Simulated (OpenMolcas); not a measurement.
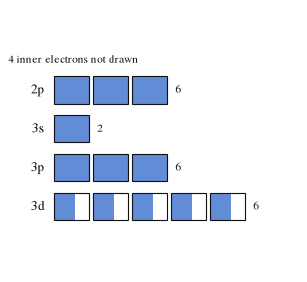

Fig. 1: The outer shells of the leading configuration of the lowest level: a box for each of the 2l + 1 orbitals, shaded by the share of the shell that is filled, with the electron count at the right.

**Multiconfigurational calculation for Ni⁴⁺**

System: Ni⁴⁺, among 5 point charges of −0.5 e at 1.72 Å, square pyramid (C4v), axial distortion 1.18, whose field is part of the energies.
Method: state-averaged SS-CASPT2, IPEA shift 0.25, imaginary shift 0.1 hartree, closed shells 3s 3p correlated, active space 6 electrons in the shell 3d, basis ANO-RCC-VTZP, DKH2 scalar Hamiltonian, spin-orbit coupling by RASSI with atomic mean-field integrals (OpenMolcas).

Summary:

```
                                 quantity                      value
                                  outcome                  converged
      energy of the lowest spin-free term        −1518.50517 hartree
    energy of the lowest spin-orbit level        −1518.50909 hartree
                CASPT2 correlation energy            −0.4561 hartree
largest spread among components of a term                   0.1 cm⁻¹
                  lowest reference weight                      0.950
                                 hardware  1 CPU thread, shared host
                                wall time                       29 s
```

Notes:

Caveats: point charges lack covalency, field too small at true ligand charges; small active space favours high spin, ground spin may be wrong.

The input:
```
&GATEWAY
Coord
1

Ni 0.0 0.0 0.0
Basis=ANO-RCC-VTZP
Group=NoSym
NoMove
AngMom=0.0 0.0 0.0
AMFI
XField
5 Angstrom 0
1.720000 0.000000 0.000000 -0.500000
0.000000 1.720000 0.000000 -0.500000
-1.720000 0.000000 0.000000 -0.500000
0.000000 -1.720000 0.000000 -0.500000
0.000000 0.000000 2.029600 -0.500000
&SEWARD
&RASSCF
FileOrb=start.orb
Symmetry=1
Spin=5
nActEl=6 0 0
Inactive=9
Ras2=5
CIRoot=5 5 1
SDav=5
CIMx=300
Iter=120 100
PrWF=0.3
OrbListing=Nothing
MaxOrb=0
>>> COPY $Project.JobIph JOB001
&RASSCF
FileOrb=start.orb
Symmetry=1
Spin=3
nActEl=6 0 0
Inactive=9
Ras2=5
CIRoot=45 45 1
SDav=45
CIMx=300
Iter=120 100
PrWF=0.3
OrbListing=Nothing
MaxOrb=0
>>> COPY $Project.JobIph JOB002
&RASSCF
FileOrb=start.orb
Symmetry=1
Spin=1
nActEl=6 0 0
Inactive=9
Ras2=5
CIRoot=50 50 1
SDav=50
CIMx=300
Iter=120 100
PrWF=0.3
OrbListing=Nothing
MaxOrb=0
>>> COPY $Project.JobIph JOB003
&RASSI
NrOfJobIphs=3 5 45 50
1 2 3 4 5
1 2 3 4 5 6 7 8 9 10 11 12 13 14 15 16 17 18 19 20 21 22 23 24 25 26 27
28 29 30 31 32 33 34 35 36 37 38 39 40 41 42 43 44 45
1 2 3 4 5 6 7 8 9 10 11 12 13 14 15 16 17 18 19 20 21 22 23 24 25 26 27
28 29 30 31 32 33 34 35 36 37 38 39 40 41 42 43 44 45 46 47 48 49 50
IphNames
JOB001
JOB002
JOB003
EJob
SpinOrbit
DIPRint=1.0
SOCoupling=1000.0
Subsets=2
Property=9
'ANGMOM' 1 'ANGMOM' 2 'ANGMOM' 3 'MLTPL  1' 1 'MLTPL  1' 2 'MLTPL  1' 3
'AMFI' 1 'AMFI' 2 'AMFI' 3
SOProperty=3
'ANGMOM' 1 'ANGMOM' 2 'ANGMOM' 3
>>> COPY JOB001 $Project.JobIph
&CASPT2
Multistate=5 1 2 3 4 5
NoMult
Frozen=5
IPEA=0.25
Imaginary=0.1
MaxIter=60
WThr=0.0 0.3 0.05
PrWF=0.5
NoMix
>>> COPY JOB002 $Project.JobIph
&CASPT2
Multistate=45 1 2 3 4 5 6 7 8 9 10 11 12 13 14 15 16 17 18 19 20 21 22
23 24 25 26 27 28 29 30 31 32 33 34 35 36 37 38 39 40 41 42 43 44 45
NoMult
Frozen=5
IPEA=0.25
Imaginary=0.1
MaxIter=60
WThr=0.0 0.3 0.05
PrWF=0.5
NoMix
>>> COPY JOB003 $Project.JobIph
&CASPT2
Multistate=50 1 2 3 4 5 6 7 8 9 10 11 12 13 14 15 16 17 18 19 20 21 22
23 24 25 26 27 28 29 30 31 32 33 34 35 36 37 38 39 40 41 42 43 44 45 46
47 48 49 50
NoMult
Frozen=5
IPEA=0.25
Imaginary=0.1
MaxIter=60
WThr=0.0 0.3 0.05
PrWF=0.5
NoMix
```

The file start.orb holds starting orbitals from an earlier step. A driver script formed the levels outside the program, from RASSI's spin-orbit matrix and the CASPT2 energies (for multi-state variants, the effective Hamiltonian), averaged over the components of each term or state. The log and the time are those of the CASPT2 step.

The program's output (extracts):
```
--- CASPT2 ---
Orbital specifications:
      -----------------------

      Symmetry species                           1
                                                 a
      Frozen orbitals                            5
      Inactive orbitals                          4
      Active orbitals                            5
      Secondary orbitals                        45
      Deleted orbitals                           0
      Number of basis functions                 59
Type of calculation                        SS-CASPT2
      Fock operator                              state-specific
      IPEA shift                                 0.25
      Real shift                                 0.00
      Imaginary shift                            0.10
      The input orbitals will be transformed to quasi-canonical
Reference energy:       -1518.0490950165
      E2 (Non-variational):      -0.4560291567
      Shift correction:          -0.0000449348
      E2 (Variational):          -0.4560740916
      Total energy:           -1518.5051691080
      Residual norm:              0.0000003947
      Reference weight:           0.96113
      Contributions to the CASPT2 correlation energy
      Active & Virtual Only:         -0.1240105679
      One Inactive Excited:          -0.2333853166
      Two Inactive Excited:          -0.0986332723
Reference energy:       -1518.0487350901
      E2 (Non-variational):      -0.4562303027
      Shift correction:          -0.0000451493
      E2 (Variational):          -0.4562754520
      Total energy:           -1518.5050105421
      Residual norm:              0.0000003980
      Reference weight:           0.96107
      Contributions to the CASPT2 correlation energy
      Active & Virtual Only:         -0.1240702685
      One Inactive Excited:          -0.2333940754
      Two Inactive Excited:          -0.0987659589
::    CASPT2 Root  1     Total energy:  -1518.50516911
::    CASPT2 Root  2     Total energy:  -1518.50501054
::    CASPT2 Root  3     Total energy:  -1518.50500995
::    CASPT2 Root  4     Total energy:  -1518.49802551
::    CASPT2 Root  5     Total energy:  -1518.49368365
--- CASPT2 ---
Orbital specifications:
      -----------------------

      Symmetry species                           1
                                                 a
      Frozen orbitals                            5
      Inactive orbitals                          4
      Active orbitals                            5
      Secondary orbitals                        45
      Deleted orbitals                           0
      Number of basis functions                 59
Type of calculation                        SS-CASPT2
      Fock operator                              state-specific
      IPEA shift                                 0.25
      Real shift                                 0.00
      Imaginary shift                            0.10
      The input orbitals will be transformed to quasi-canonical
Reference energy:       -1517.9161466890
      E2 (Non-variational):      -0.4644608035
      Shift correction:          -0.0000452569
      E2 (Variational):          -0.4645060603
      Total energy:           -1518.3806527493
      Residual norm:              0.0000001483
      Reference weight:           0.96038
      Contributions to the CASPT2 correlation energy
      Active & Virtual Only:         -0.1259145814
      One Inactive Excited:          -0.2460245048
      Two Inactive Excited:          -0.0925217173
Reference energy:       -1517.9161466890
      E2 (Non-variational):      -0.4644608033
      Shift correction:          -0.0000452569
      E2 (Variational):          -0.4645060601
      Total energy:           -1518.3806527491
      Residual norm:              0.0000001483
      Reference weight:           0.96038
      Contributions to the CASPT2 correlation energy
      Active & Virtual Only:         -0.1259145810
      One Inactive Excited:          -0.2460245047
      Two Inactive Excited:          -0.0925217175
::    CASPT2 Root  1     Total energy:  -1518.38065275
::    CASPT2 Root  2     Total energy:  -1518.38065275
::    CASPT2 Root  3     Total energy:  -1518.37821670
::    CASPT2 Root  4     Total energy:  -1518.37798705
::    CASPT2 Root  5     Total energy:  -1518.37794982
::    CASPT2 Root  6     Total energy:  -1518.37794982
::    CASPT2 Root  7     Total energy:  -1518.37750955
::    CASPT2 Root  8     Total energy:  -1518.37678539
::    CASPT2 Root  9     Total energy:  -1518.37644675
::    CASPT2 Root 10     Total energy:  -1518.37644675
::    CASPT2 Root 11     Total energy:  -1518.37600300
::    CASPT2 Root 12     Total energy:  -1518.37869139
::    CASPT2 Root 13     Total energy:  -1518.37869139
::    CASPT2 Root 14     Total energy:  -1518.37850353
::    CASPT2 Root 15     Total energy:  -1518.36867626
::    CASPT2 Root 16     Total energy:  -1518.36824703
::    CASPT2 Root 17     Total energy:  -1518.36776791
::    CASPT2 Root 18     Total energy:  -1518.36776791
::    CASPT2 Root 19     Total energy:  -1518.36714797
::    CASPT2 Root 20     Total energy:  -1518.36826013
::    CASPT2 Root 21     Total energy:  -1518.36826013
::    CASPT2 Root 22     Total energy:  -1518.35130280
::    CASPT2 Root 23     Total energy:  -1518.35085685
::    CASPT2 Root 24     Total energy:  -1518.35085685
::    CASPT2 Root 25     Total energy:  -1518.34982154
::    CASPT2 Root 26     Total energy:  -1518.34841938
::    CASPT2 Root 27     Total energy:  -1518.34861758
::    CASPT2 Root 28     Total energy:  -1518.34861758
::    CASPT2 Root 29     Total energy:  -1518.34791738
::    CASPT2 Root 30     Total energy:  -1518.34757569
--- CASPT2 ---
Orbital specifications:
      -----------------------

      Symmetry species                           1
                                                 a
      Frozen orbitals                            5
      Inactive orbitals                          4
      Active orbitals                            5
      Secondary orbitals                        45
      Deleted orbitals                           0
      Number of basis functions                 59
Type of calculation                        SS-CASPT2
      Fock operator                              state-specific
      IPEA shift                                 0.25
      Real shift                                 0.00
      Imaginary shift                            0.10
      The input orbitals will be transformed to quasi-canonical
Reference energy:       -1517.8506981178
      E2 (Non-variational):      -0.4662029985
      Shift correction:          -0.0000449533
      E2 (Variational):          -0.4662479518
      Total energy:           -1518.3169460696
      Residual norm:              0.0000001346
      Reference weight:           0.96042
      Contributions to the CASPT2 correlation energy
      Active & Virtual Only:         -0.1260804463
      One Inactive Excited:          -0.2511375544
      Two Inactive Excited:          -0.0889849977
Reference energy:       -1517.8506954305
      E2 (Non-variational):      -0.4663468433
      Shift correction:          -0.0000450035
      E2 (Variational):          -0.4663918469
      Total energy:           -1518.3170872774
      Residual norm:              0.0000001362
      Reference weight:           0.96039
      Contributions to the CASPT2 correlation energy
      Active & Virtual Only:         -0.1261737631
      One Inactive Excited:          -0.2511031543
      Two Inactive Excited:          -0.0890699259
::    CASPT2 Root  1     Total energy:  -1518.31694607
::    CASPT2 Root  2     Total energy:  -1518.31708728
::    CASPT2 Root  3     Total energy:  -1518.31752709
::    CASPT2 Root  4     Total energy:  -1518.31752709
::    CASPT2 Root  5     Total energy:  -1518.31340822
::    CASPT2 Root  6     Total energy:  -1518.31372734
::    CASPT2 Root  7     Total energy:  -1518.31422623
::    CASPT2 Root  8     Total energy:  -1518.31422623
::    CASPT2 Root  9     Total energy:  -1518.31282170
::    CASPT2 Root 10     Total energy:  -1518.31257873
::    CASPT2 Root 11     Total energy:  -1518.30937761
::    CASPT2 Root 12     Total energy:  -1518.30937760
::    CASPT2 Root 13     Total energy:  -1518.30899360
::    CASPT2 Root 14     Total energy:  -1518.30776504
::    CASPT2 Root 15     Total energy:  -1518.31013277
::    CASPT2 Root 16     Total energy:  -1518.31013276
::    CASPT2 Root 17     Total energy:  -1518.31022064
::    CASPT2 Root 18     Total energy:  -1518.30615965
::    CASPT2 Root 19     Total energy:  -1518.30882879
::    CASPT2 Root 20     Total energy:  -1518.30835193
::    CASPT2 Root 21     Total energy:  -1518.30508540
::    CASPT2 Root 22     Total energy:  -1518.30508540
::    CASPT2 Root 23     Total energy:  -1518.28626921
::    CASPT2 Root 24     Total energy:  -1518.28384931
::    CASPT2 Root 25     Total energy:  -1518.27915146
::    CASPT2 Root 26     Total energy:  -1518.27826607
::    CASPT2 Root 27     Total energy:  -1518.27826607
::    CASPT2 Root 28     Total energy:  -1518.27176243
::    CASPT2 Root 29     Total energy:  -1518.24212204
::    CASPT2 Root 30     Total energy:  -1518.24212204
```

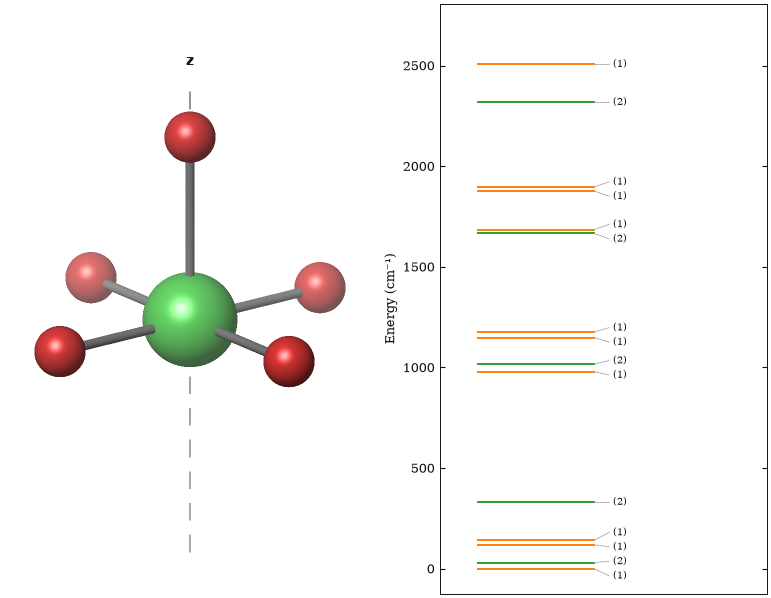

Fig. 2: Ni⁴⁺ (3d⁶) among 5 point charges of −0.5 e at 1.72 Å, arranged as: square pyramid (C4v), axial distortion 1.18, with its levels. Labels give the representation in O, Td, D4 or D3 as the site allows (double group for half-integer spin) where it could be assigned and, in brackets, the degeneracy; spin-free states, where drawn, share the zero of the spin-orbit levels. The ground level is non-degenerate, 100 % from states of spin multiplicity 5. The next level lies at 30 cm⁻¹.
